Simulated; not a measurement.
# Vibrational modes of Bi

Bismuth (Bi, space group R3̄m, No. 166); a = 4.526 Å and c = 11.652 Å. The arrows show how the atoms move in two of the vibrations at the zone centre; half a period later all arrows turn round. Modes computed with PBEsol by linear response, at the computed lattice constants.

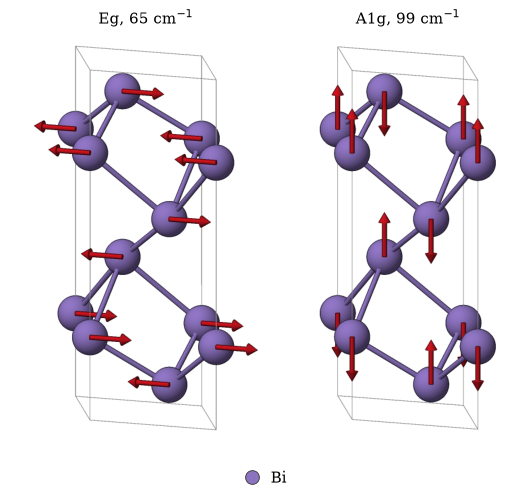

- The Eg mode at 65 cm⁻¹ is twofold, so the motion can also point elsewhere.
- The A1g mode at 99 cm⁻¹.

Measured cost: 43 s on 4 threads of Arm Neoverse V1, shared host (DFPT phonons, PBEsol, Bi, 2 atoms, k-mesh 12×12×12, cutoff 420 eV).
